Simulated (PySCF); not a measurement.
# CF (SMILES [C]F): UBLYP/cc-pVTZ

What is the vertical doublet–quartet gap of CF at UBLYP/cc-pVTZ? Input form: a Python script.

Program for the calculation: PySCF 2.14.0.

4 further runs of the same task are left out: 4 set aside as unsound or not needed. Runs told in other sessions of the task aren't counted.

## 1. The system as given

CF: 2 atoms, total charge 0, spin state doublet. SMILES: `[C]F`. The coordinates come from a GFN2-xTB relaxation.

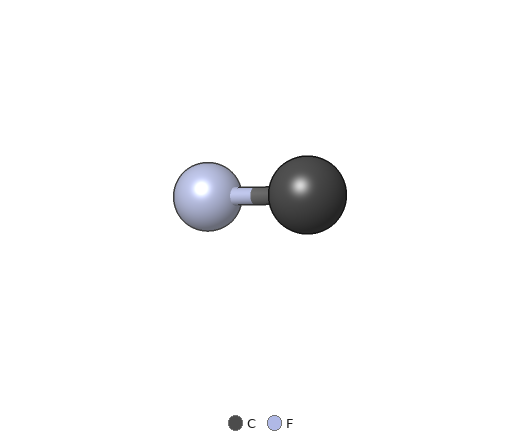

The structure, seen from a chosen angle (carbon dark grey, fluorine light blue).

## 2. The energy at UBLYP/cc-pVTZ

Input file run.py:

```python
from pyscf import gto, dft

mol = gto.Mole()
mol.atom = '''
C      0.000000     0.000000     0.000000
F      0.000000     0.000000     2.408267
'''
mol.max_memory = 1860
mol.basis = 'cc-pvtz'
mol.unit = 'bohr'
mol.spin = 1
mol.verbose = 4
mol.build()

mf = dft.UKS(mol, xc='blyp')
mf.grids.level = 5
mf.conv_tol = 1e-10
mf.kernel()
if not mf.converged:
    mf = mf.newton().run(mf.mo_coeff, mf.mo_occ)

e_tot = mf.e_tot
print('E(%s) = %.9f' % ('BLYP', e_tot))
```

Run with:

```
$ OMP_NUM_THREADS=1 python run.py
```

The log of the run:

```text
PySCF version 2.14.0

[INPUT] num. atoms = 2
[INPUT] num. electrons = 15
[INPUT] charge = 0
[INPUT] spin (= nelec alpha-beta = 2S) = 1
[INPUT] symmetry False subgroup None
[INPUT] Mole.unit = bohr
[INPUT] Symbol           X                Y                Z      unit          X                Y                Z       unit  Magmom
[INPUT]  1 C      0.000000000000   0.000000000000   0.000000000000 AA    0.000000000000   0.000000000000   0.000000000000 Bohr   0.0
[INPUT]  2 F      0.000000000000   0.000000000000   1.274400014211 AA    0.000000000000   0.000000000000   2.408267000000 Bohr   0.0

nuclear repulsion = 22.4227629245428
number of shells = 18
number of NR pGTOs = 84
number of NR cGTOs = 60
basis = cc-pvtz
ecp = {}

******** <class 'pyscf.dft.uks.UKS'> ********
method = UKS
initial guess = minao
damping factor = 0
level_shift factor = 0
DIIS = <class 'pyscf.scf.diis.CDIIS'>
diis_start_cycle = 1
diis_space = 8
diis_damp = 0
SCF conv_tol = 1e-10
SCF conv_tol_grad = None
SCF max_cycles = 50
direct_scf = True
direct_scf_tol = 1e-13
number electrons alpha = 8  beta = 7
XC library pyscf.dft.libxc version 7.0.0
    S. Lehtola, C. Steigemann, M. J.T. Oliveira, and M. A.L. Marques.,  SoftwareX 7, 1–5 (2018)
XC functionals = blyp
    A. D. Becke.,  Phys. Rev. A 38, 3098 (1988)
    C. Lee, W. Yang, and R. G. Parr.,  Phys. Rev. B 37, 785 (1988)
    B. Miehlich, A. Savin, H. Stoll, and H. Preuss.,  Chem. Phys. Lett. 157, 200 (1989)
radial grids:
    Treutler-Ahlrichs [JCP 102, 346 (1995); DOI:10.1063/1.469408] (M4) radial grids

becke partition: Becke, JCP 88, 2547 (1988); DOI:10.1063/1.454033
pruning grids: <function nwchem_prune>
grids dens level: 5
symmetrized grids: False
atomic radii adjust function: <function treutler_atomic_radii_adjust>
small_rho_cutoff = 0
Set gradient conv threshold to 1e-05
tot grids = 86856
init E= -137.96945005976

[... the frontier-level lines of each cycle are left out ...]



cycle= 1 E= -137.798529710183  delta_E= 0.171  |g|= 0.265  |ddm|= 0.911
cycle= 2 E= -137.687411735679  delta_E= 0.111  |g|= 0.655  |ddm|= 0.324
cycle= 3 E= -137.819320755385  delta_E= -0.132  |g|= 0.0745  |ddm|= 0.253
cycle= 4 E= -137.821454393882  delta_E= -0.00213  |g|= 0.0118  |ddm|= 0.0437
cycle= 5 E= -137.821489351694  delta_E= -3.5e-05  |g|= 0.00548  |ddm|= 0.011
cycle= 6 E= -137.821504344683  delta_E= -1.5e-05  |g|= 0.000566  |ddm|= 0.00543
cycle= 7 E= -137.821504510658  delta_E= -1.66e-07  |g|= 0.000233  |ddm|= 0.000776
cycle= 8 E= -137.821504529466  delta_E= -1.88e-08  |g|= 1.91e-05  |ddm|= 0.000107
cycle= 9 E= -137.821504529648  delta_E= -1.82e-10  |g|= 7.25e-06  |ddm|= 1.62e-05
cycle= 10 E= -137.82150452967  delta_E= -2.17e-11  |g|= 5.06e-07  |ddm|= 4.54e-06
Extra cycle  E= -137.82150452967  delta_E= -5.68e-14  |g|= 5.75e-07  |ddm|= 2.42e-06
converged SCF energy = -137.82150452967  <S^2> = 0.75275504  2S+1 = 2.0027531
E(BLYP) = -137.821504530
```

Run time: 5.7 s. Hardware: 1 thread of Arm Neoverse V1, shared host; peak memory 0.29 GiB.

## 3. The quartet

Input file input.xyz:

```xyz
2
CF
C      0.000000     0.000000     0.000000
F      0.000000     0.000000     1.274400
```

Input file input.py:

```python
from pyscf import gto, dft

molecule = gto.M(
    atom='input.xyz',
    verbose=3,
    spin=3,
    basis='cc-pvtz',
    max_memory=1860,
)

mf = dft.UKS(molecule)
mf.xc = 'blyp'
mf.grids.level = 5
mf.conv_tol = 1e-10
mf.kernel()
if not mf.converged:
    mf = mf.newton().run(mf.mo_coeff, mf.mo_occ)

e_final = mf.e_tot
print('E = %.10f Eh' % e_final)
```

Run with:

```
$ OMP_NUM_THREADS=1 python input.py
```

The log of the run:

```text
WARN: HOMO -0.113760725256573 >= LUMO -0.345033591587734

WARN: HOMO -0.205219797609088 >= LUMO -0.321715489766026

WARN: HOMO -0.188442128743876 >= LUMO -0.287407530777763

WARN: HOMO -0.1706319726731 >= LUMO -0.261981376600662

WARN: HOMO -0.176580366930844 >= LUMO -0.264069667697612

WARN: HOMO -0.176558538928989 >= LUMO -0.263876200016689

WARN: HOMO -0.176533466542278 >= LUMO -0.263743313141743

WARN: HOMO -0.176549474850472 >= LUMO -0.263753551956531

WARN: HOMO -0.176546078488606 >= LUMO -0.263752332767154

WARN: HOMO -0.176546277099293 >= LUMO -0.263752452850762

converged SCF energy = -137.67816024452  <S^2> = 3.7524402  2S+1 = 4.0012199
E = -137.6781602445 Eh
```

Wall time 5.1 s (1 thread of Arm Neoverse V1, shared host); peak memory 0.29 GiB.

## 4. What came out

At UBLYP/cc-pVTZ:

| quantity | value |
| --- | --- |
| doublet: total energy | -137.82150 Eh |
| doublet: dipole moment | 0.90 D |
| doublet: HOMO energy (highest over α and β) | -4.39 eV |
| doublet: LUMO energy (lowest over α and β) | -3.86 eV |
| doublet: ⟨S²⟩ | 0.753 |
| quartet: total energy | -137.67816 Eh |
| quartet: dipole moment | 0.29 D |
| quartet: HOMO energy (highest over α and β) | -4.80 eV |
| quartet: ⟨S²⟩ | 3.752 |
| vertical energy of the quartet above the doublet | 3.901 eV |

**Reading.** At this shape the quartet lies 3.90 eV (376 kJ/mol) above the doublet.
